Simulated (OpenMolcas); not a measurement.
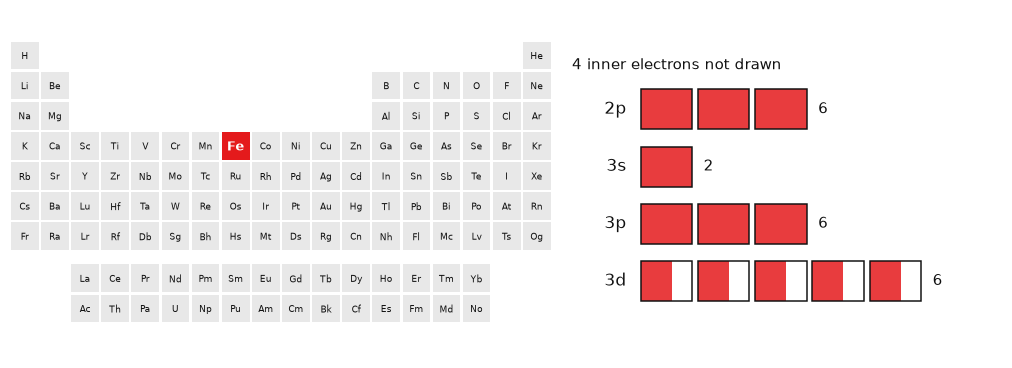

Left, the place of iron in the periodic table; right, the outer shells of the leading configuration of the lowest level: a box for each of the 2l + 1 orbitals, shaded by the share of the shell that is filled, with the electron count at the right.

**Fe²⁺: multiconfigurational calculation (part 1 of 2)**

- system: Fe²⁺, among 6 point charges of −2 e at 2.24 Å, octahedron (Oh), whose field is part of the energies.
- method: state-averaged CASSCF, active space 6 electrons in the shell 3d, basis ANO-RCC-VDZP, DKH2 scalar Hamiltonian, spin-orbit coupling by RASSI with atomic mean-field integrals (OpenMolcas)

## Input file
```
&GATEWAY
Coord
1

Fe 0.0 0.0 0.0
Basis=ANO-RCC-VDZP
Group=XYZ
NoMove
AngMom=0.0 0.0 0.0
AMFI
XField
3 Angstrom 0
2.240000 0.000000 0.000000 -2.000000
0.000000 2.240000 0.000000 -2.000000
0.000000 0.000000 2.240000 -2.000000
&SEWARD
&RASSCF
FileOrb=start.orb
Symmetry=1
Spin=5
nActEl=6 0 0
Inactive=3 6
Ras2=5 0
CIRoot=5 5 1
SDav=5
CIMx=300
Iter=120 100
PrWF=0.3
OrbListing=Nothing
MaxOrb=0
>>> COPY $Project.JobIph JOB001
&RASSCF
FileOrb=start.orb
Symmetry=1
Spin=3
nActEl=6 0 0
Inactive=3 6
Ras2=5 0
CIRoot=45 45 1
SDav=45
CIMx=300
Iter=120 100
PrWF=0.3
OrbListing=Nothing
MaxOrb=0
>>> COPY $Project.JobIph JOB002
&RASSCF
FileOrb=start.orb
Symmetry=1
Spin=1
nActEl=6 0 0
Inactive=3 6
Ras2=5 0
CIRoot=50 50 1
SDav=50
CIMx=300
Iter=120 100
PrWF=0.3
OrbListing=Nothing
MaxOrb=0
>>> COPY $Project.JobIph JOB003
&RASSI
NrOfJobIphs=3 5 45 50
1 2 3 4 5
1 2 3 4 5 6 7 8 9 10 11 12 13 14 15 16 17 18 19 20 21 22 23 24 25 26 27
28 29 30 31 32 33 34 35 36 37 38 39 40 41 42 43 44 45
1 2 3 4 5 6 7 8 9 10 11 12 13 14 15 16 17 18 19 20 21 22 23 24 25 26 27
28 29 30 31 32 33 34 35 36 37 38 39 40 41 42 43 44 45 46 47 48 49 50
IphNames
JOB001
JOB002
JOB003
EJob
SpinOrbit
DIPRint=1.0
SOCoupling=1000.0
Subsets=2
Property=9
'ANGMOM' 1 'ANGMOM' 2 'ANGMOM' 3 'MLTPL  1' 1 'MLTPL  1' 2 'MLTPL  1' 3
'AMFI' 1 'AMFI' 2 'AMFI' 3
SOProperty=3
'ANGMOM' 1 'ANGMOM' 2 'ANGMOM' 3
```

The file start.orb holds starting orbitals from an earlier step. A driver script formed the levels outside the program, from RASSI's spin-orbit matrix and the active-space energies, averaged over the components of each term or state.

Command:
```bash
OMP_NUM_THREADS=1 MOLCAS_MEM=1689 MOLCAS_PROJECT=a pymolcas a.inp > a.log  # once for each step of the input, in one work folder
```

## The program's output (extracts)
```
--- SEWARD ---
Basis set label: FE.ANO-RCC...5S4P2D1F.

      Electronic valence basis set:
      ------------------
      Associated Effective Charge  26.000000 au
      Associated Actual Charge     26.000000 au
      Nuclear Model: Point charge

      Shell  nPrim  nBasis  Cartesian Spherical Contaminant
         s      21       5        X
         p      15       4        X
         d      10       2                 X
         f       6       1                 X
                  Relativistic Douglas-Kroll-Hess integrals:
                    - DKH order of Hamiltonian: 2
                    - DKH order of Properties : 0
                  Atomic mean-field integrals
--- RASSCF ---
Wave function specifications:
      -----------------------------

      Number of closed shell electrons          18
      Number of electrons in active shells       6
      Max number of holes in RAS1 space          0
      Max nr of electrons in RAS3 space          0
      Number of inactive orbitals                9
      Number of active orbitals                  5
      Number of secondary orbitals              20
      Spin quantum number                      2.0
      State symmetry                             1
Orbital specifications:
      -----------------------

      Symmetry species                           1   2
                                                ag  au
      Frozen orbitals                            0   0
      Inactive orbitals                          3   6
      Active orbitals                            5   0
      RAS1 orbitals                              0   0
      RAS2 orbitals                              5   0
      RAS3 orbitals                              0   0
      Secondary orbitals                         7  13
      Deleted orbitals                           0   0
      Number of basis functions                 15  19
      Number of CSFs                             5
      Number of root(s) required                 5
      Iter CI   SX   CI       RASSCF       Energy    max ROT     max BLB   max BLB  Level Ln srch  Step   QN
          iter iter root      energy       change     param      element    value   shift minimum  type update
 Nr of preliminary CI iterations:   1
      Total energies have been shifted. Add                -1000.00 au
        1   1    5    0  -276.14648513    0.00E+00  -8.19E-02    6  13 1  1.81E-01*  0.36   0.00    SX    NO
        2   1    5    0  -276.17951872   -3.30E-02* -3.03E-02    6  12 2  1.39E-01*  0.53   0.00    SX    NO
        3   1    5    0  -276.18759947   -8.08E-03* -1.65E-02    6  12 2 -4.77E-02*  0.45   0.00    SX    NO
        4   1    5    0  -276.18915839   -1.56E-03*  7.62E-03    6  12 2  2.83E-02*  0.49   0.00    SX    NO
        5   1    5    0  -276.18956455   -4.06E-04* -2.49E-03    6  12 2 -1.30E-02*  0.47   0.68    QN   YES
        6   1    4    0  -276.18969031   -1.26E-04*  2.96E-04    8  15 1  6.50E-04*  0.48   1.01    QN   YES
        7   1    3    0  -276.18969097   -6.62E-07* -1.86E-04    8  15 1  2.18E-04*  0.48   1.63    LS   YES
        8   1    4    0  -276.18969109   -1.16E-07* -3.26E-05    5  12 1 -8.18E-05   0.48   1.00    QN   YES
        9   1    3    0  -276.18969110   -1.07E-08* -4.23E-06    5  11 2 -8.96E-06   0.48   1.08    QN   YES
       10   1    2    0  -276.18969110   -2.04E-10  -6.09E-07    4  10 2 -4.09E-06   0.48   1.21    QN   YES
      Convergence after 10 iterations
       11   1    2    0  -276.18969110   -1.25E-11  -6.09E-07    6  12 2 -3.26E-07   0.48   1.21    QN   YES
      Natural orbitals and occupation numbers for root  1
      sym 1:   1.000000   1.000000   1.000000   2.000000   1.000000
      Natural orbitals and occupation numbers for root  2
      sym 1:   1.000000   2.000000   1.000000   1.000000   1.000000
      Natural orbitals and occupation numbers for root  3
      sym 1:   2.000000   1.000000   1.000000   1.000000   1.000000
::    RASSCF root number  1 Total energy:  -1276.19708828
::    RASSCF root number  2 Total energy:  -1276.19708828
::    RASSCF root number  3 Total energy:  -1276.19708828
::    RASSCF root number  4 Total energy:  -1276.17859532
::    RASSCF root number  5 Total energy:  -1276.17859532
--- RASSCF ---
Wave function specifications:
      -----------------------------

      Number of closed shell electrons          18
      Number of electrons in active shells       6
      Max number of holes in RAS1 space          0
      Max nr of electrons in RAS3 space          0
      Number of inactive orbitals                9
      Number of active orbitals                  5
      Number of secondary orbitals              20
      Spin quantum number                      1.0
      State symmetry                             1
Orbital specifications:
      -----------------------

      Symmetry species                           1   2
                                                ag  au
      Frozen orbitals                            0   0
      Inactive orbitals                          3   6
      Active orbitals                            5   0
      RAS1 orbitals                              0   0
      RAS2 orbitals                              5   0
      RAS3 orbitals                              0   0
      Secondary orbitals                         7  13
      Deleted orbitals                           0   0
      Number of basis functions                 15  19
      Number of CSFs                            45
      Number of root(s) required                45
      Iter CI   SX   CI       RASSCF       Energy    max ROT     max BLB   max BLB  Level Ln srch  Step   QN
          iter iter root      energy       change     param      element    value   shift minimum  type update
 Nr of preliminary CI iterations:   1
      Total energies have been shifted. Add                -1000.00 au
        1   1    3    0  -276.03474497    0.00E+00   9.26E-03    8  15 1 -2.03E-02*  0.47   0.00    SX    NO
        2   1    5    0  -276.03543797   -6.93E-04*  2.11E-03    6  10 2 -1.83E-02*  0.45   0.00    SX    NO
        3   1    5    0  -276.03554416   -1.06E-04* -1.80E-03    6  10 2  4.45E-03*  0.46   0.00    SX    NO
        4   1    5    0  -276.03556682   -2.27E-05* -7.34E-04    6  10 2 -3.64E-03*  0.46   0.00    SX    NO
        5   1    4    0  -276.03557231   -5.49E-06*  2.82E-04    6  10 2  1.50E-03*  0.46   0.66    QN   YES
        6   1    3    0  -276.03557423   -1.93E-06* -1.04E-05    6  10 2 -5.70E-05   0.46   1.01    QN   YES
        7   1    3    0  -276.03557424   -4.75E-09   3.43E-06    6  10 2 -1.92E-05   0.46   1.37    QN   YES
      Convergence after  7 iterations
        8   1    3    0  -276.03557424   -3.91E-10   3.43E-06    8  15 1  5.34E-07   0.46   1.37    QN   YES
      Natural orbitals and occupation numbers for root  1
      sym 1:   1.804136   1.636867   0.838012   1.286590   0.434395
      Natural orbitals and occupation numbers for root  2
      sym 1:   1.804162   1.285956   0.838726   1.637438   0.433718
      Natural orbitals and occupation numbers for root  3
      sym 1:   1.128065   1.795335   0.235779   1.796208   1.044612
::    RASSCF root number  1 Total energy:  -1276.10237161
::    RASSCF root number  2 Total energy:  -1276.10237161
::    RASSCF root number  3 Total energy:  -1276.10237161
::    RASSCF root number  4 Total energy:  -1276.09655382
::    RASSCF root number  5 Total energy:  -1276.09655382
::    RASSCF root number  6 Total energy:  -1276.09655382
::    RASSCF root number  7 Total energy:  -1276.09068851
::    RASSCF root number  8 Total energy:  -1276.09068851
::    RASSCF root number  9 Total energy:  -1276.09068851
::    RASSCF root number 10 Total energy:  -1276.08520971
::    RASSCF root number 11 Total energy:  -1276.08520971
::    RASSCF root number 12 Total energy:  -1276.07937898
::    RASSCF root number 13 Total energy:  -1276.07937898
::    RASSCF root number 14 Total energy:  -1276.07937898
::    RASSCF root number 15 Total energy:  -1276.07553089
::    RASSCF root number 16 Total energy:  -1276.07553089
::    RASSCF root number 17 Total energy:  -1276.07553089
::    RASSCF root number 18 Total energy:  -1276.06964518
::    RASSCF root number 19 Total energy:  -1276.06867644
::    RASSCF root number 20 Total energy:  -1276.06867644
::    RASSCF root number 21 Total energy:  -1276.06867644
::    RASSCF root number 22 Total energy:  -1276.06739236
::    RASSCF root number 23 Total energy:  -1276.06739236
::    RASSCF root number 24 Total energy:  -1276.06739236
::    RASSCF root number 25 Total energy:  -1276.06080581
::    RASSCF root number 26 Total energy:  -1276.06080581
::    RASSCF root number 27 Total energy:  -1276.05400292
::    RASSCF root number 28 Total energy:  -1276.05129585
::    RASSCF root number 29 Total energy:  -1276.05129585
::    RASSCF root number 30 Total energy:  -1276.05129585
--- RASSCF ---
Wave function specifications:
      -----------------------------

      Number of closed shell electrons          18
      Number of electrons in active shells       6
      Max number of holes in RAS1 space          0
      Max nr of electrons in RAS3 space          0
      Number of inactive orbitals                9
      Number of active orbitals                  5
      Number of secondary orbitals              20
      Spin quantum number                      0.0
      State symmetry                             1
Orbital specifications:
      -----------------------

      Symmetry species                           1   2
                                                ag  au
      Frozen orbitals                            0   0
      Inactive orbitals                          3   6
      Active orbitals                            5   0
      RAS1 orbitals                              0   0
      RAS2 orbitals                              5   0
      RAS3 orbitals                              0   0
      Secondary orbitals                         7  13
      Deleted orbitals                           0   0
      Number of basis functions                 15  19
      Number of CSFs                            50
      Number of root(s) required                50
      Iter CI   SX   CI       RASSCF       Energy    max ROT     max BLB   max BLB  Level Ln srch  Step   QN
          iter iter root      energy       change     param      element    value   shift minimum  type update
 Nr of preliminary CI iterations:   1
      Total energies have been shifted. Add                -1000.00 au
        1   1    3    0  -275.95892840    0.00E+00   4.69E-03    5  12 1 -9.44E-03*  0.46   0.00    SX    NO
        2   1    5    0  -275.95909797   -1.70E-04* -1.28E-03    6  12 2 -9.19E-03*  0.45   0.00    SX    NO
        3   1    4    0  -275.95912498   -2.70E-05* -9.96E-04    6  12 2  2.38E-03*  0.45   0.00    SX    NO
        4   1    4    0  -275.95913100   -6.03E-06*  4.30E-04    6  12 2 -1.90E-03*  0.45   0.00    SX    NO
        5   1    4    0  -275.95913254   -1.53E-06*  1.65E-04    6  12 2  8.18E-04*  0.45   0.66    QN   YES
        6   1    3    0  -275.95913311   -5.69E-07* -5.86E-06    6  12 2 -2.78E-05   0.45   1.01    QN   YES
        7   1    3    0  -275.95913311   -1.05E-09  -1.94E-06    6  12 2 -8.95E-06   0.45   1.36    QN   YES
      Convergence after  7 iterations
        8   1    3    0  -275.95913311   -8.19E-11  -1.94E-06    8  15 1  1.09E-07   0.45   1.36    QN   YES
      Natural orbitals and occupation numbers for root  1
      sym 1:   1.892876   1.892876   0.160686   1.892876   0.160686
      Natural orbitals and occupation numbers for root  2
      sym 1:   1.541360   1.388828   0.500482   1.927816   0.641514
      Natural orbitals and occupation numbers for root  3
      sym 1:   1.928239   1.710034   0.797551   1.219728   0.344448
::    RASSCF root number  1 Total energy:  -1276.06386389
::    RASSCF root number  2 Total energy:  -1276.05510299
::    RASSCF root number  3 Total energy:  -1276.05510299
::    RASSCF root number  4 Total energy:  -1276.05510299
::    RASSCF root number  5 Total energy:  -1276.04631621
::    RASSCF root number  6 Total energy:  -1276.04631621
::    RASSCF root number  7 Total energy:  -1276.04631621
::    RASSCF root number  8 Total energy:  -1276.03862281
::    RASSCF root number  9 Total energy:  -1276.03862281
::    RASSCF root number 10 Total energy:  -1276.03560815
::    RASSCF root number 11 Total energy:  -1276.03385473
::    RASSCF root number 12 Total energy:  -1276.03301199
::    RASSCF root number 13 Total energy:  -1276.03301199
::    RASSCF root number 14 Total energy:  -1276.03301199
::    RASSCF root number 15 Total energy:  -1276.03134211
::    RASSCF root number 16 Total energy:  -1276.03134211
::    RASSCF root number 17 Total energy:  -1276.03134211
::    RASSCF root number 18 Total energy:  -1276.02459180
::    RASSCF root number 19 Total energy:  -1276.02459180
::    RASSCF root number 20 Total energy:  -1276.01855611
::    RASSCF root number 21 Total energy:  -1276.01855611
::    RASSCF root number 22 Total energy:  -1276.01855611
::    RASSCF root number 23 Total energy:  -1276.00022247
::    RASSCF root number 24 Total energy:  -1275.99764511
::    RASSCF root number 25 Total energy:  -1275.99764511
::    RASSCF root number 26 Total energy:  -1275.99764511
::    RASSCF root number 27 Total energy:  -1275.98250626
::    RASSCF root number 28 Total energy:  -1275.98250626
::    RASSCF root number 29 Total energy:  -1275.96282871
::    RASSCF root number 30 Total energy:  -1275.95932367
```

(Continued in part 2.) Outcome of the run: converged.

The OpenMolcas run behind this needed 21 s of wall time on one thread of Arm Neoverse V2. The host was shared, so the time is rough.
